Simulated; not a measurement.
**Single-point calculation of Co3Si4**

Co3Si4, multiplicity 2, computed with UKS r2SCAN-D4/def2-TZVP.

The geometry comes from this level: r2SCAN-D4/def2-SVP.

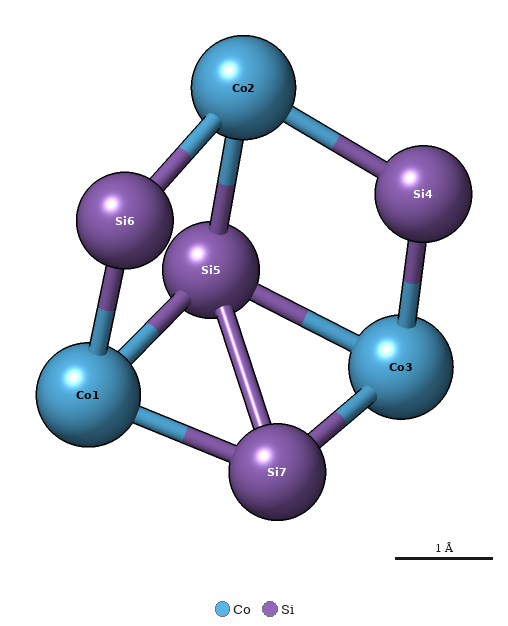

*The structure as given in the input (ball-and-stick view, seen at a tilt; atoms are numbered from 1 in the order of the input). Sticks mark near contacts.*

The input:
```yaml
crystal:
  periodic: [false, false, false]
  atoms:
    - {symbol: Co, position_ang: [-1.620950, -0.632691, -1.109114]}
    - {symbol: Co, position_ang: [1.212585, -1.411716, 0.919205]}
    - {symbol: Co, position_ang: [0.005577, 1.941800, 0.699202]}
    - {symbol: Si, position_ang: [1.725153, 0.696968, 0.767903]}
    - {symbol: Si, position_ang: [-0.659881, -0.167315, 0.831506]}
    - {symbol: Si, position_ang: [0.171800, -1.761995, -0.958697]}
    - {symbol: Si, position_ang: [-0.834275, 1.334940, -1.150004]}
basis:
  gaussian: {orbitals: def2-TZVP, initial_orbitals: start.molden}
magnetization: {spin_polarized: true, initial_magnetization: 1}
hamiltonian: {xc: r2scan, dispersion: d4}
scf: {omitted_lower_state_checks: [starts]}
output: {orbitals: {seedname: orbitals}}
```

Run on 4 threads of Arm Neoverse V1, 23 GiB of memory available, shared host.

Launch command:
```bash
dft run in.yaml --threads 4 --pin off --events-out ev --progress --plain --max-ram 4787MiB
```

The program's output:
```
Functional definition: r2SCAN
  name "r2SCAN"
  cite "Furness, Kaplan, Ning, Perdew & Sun, J. Phys. Chem. Lett. 11, 8208 (2020) doi:10.1021/acs.jpclett.0c02405"
  cite "Furness, Kaplan, Ning, Perdew & Sun, J. Phys. Chem. Lett. 11, 9248 (2020) doi:10.1021/acs.jpclett.0c03077"
  parent r2scan
  parameter k0 = 0.174
  parameter k1 = 0.065
  parameter a1 = 4.9479
  exchange = r2scan_x(k0 = k0, k1 = k1, a1 = a1)
  correlation = r2scan_c
these checks for a lower state are left out or cut short: starts
2370 factors; their error is unknown
mean field evaluation 1: about -144389.8411 eV, gradient 8.4e0 eV
mean field evaluation 2: about -144390.4152 eV, gradient 1.3e0 eV
mean field evaluation 4: about -144390.7205 eV, gradient 4.9e-1 eV
mean field evaluation 8: about -144390.6766 eV, gradient 1.1e-1 eV
mean field evaluation 16: about -144390.6777 eV, gradient 9.8e-5 eV
mean field -144390.67774627 eV, -5306.2595356590 hartree, gradient 2.2e-6 eV, S^2 1.717937; 0 other end points of the search recorded, 0 dependent functions left out
reference -144390.67776500 eV, -5306.2595363473 hartree; 69, 68 occupied and 214, 215 virtual orbitals, 2370 factors
Total energy: -144390.79180302 eV, -5306.2637271671 hartree
Checks for a lower state left out: starts
```

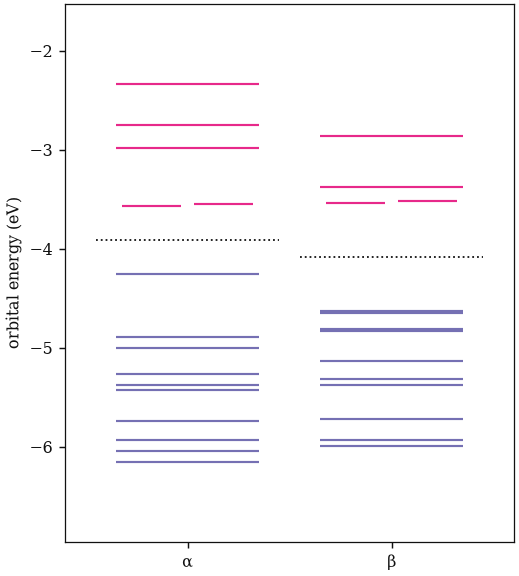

*Orbital energies near the frontier for α and β spins; the dotted line parts filled from empty levels, and levels within 0.02 eV of each other stand side by side.*

α: highest filled −4.26 eV, lowest empty −3.57 eV, 0.69 eV apart; β: highest filled −4.62 eV, lowest empty −3.53 eV, 1.09 eV apart.

Results in brief:

- outcome: converged
- total energy: −144390.7918 eV
- mean-field energy: −144390.6778 eV
- dispersion energy: −0.1140 eV
- ⟨S²⟩: 1.718
- SCF solution under orbital rotations: stable
- HOMO (either spin): −4.26 eV
- LUMO (either spin): −3.57 eV
- wall time: 2.5 min (CPU time 9.7 min)
- peak memory: 1.8 GiB

Remarks:

⟨S²⟩ is 1.72 against 0.75 for a pure state: the solution is spin-contaminated.
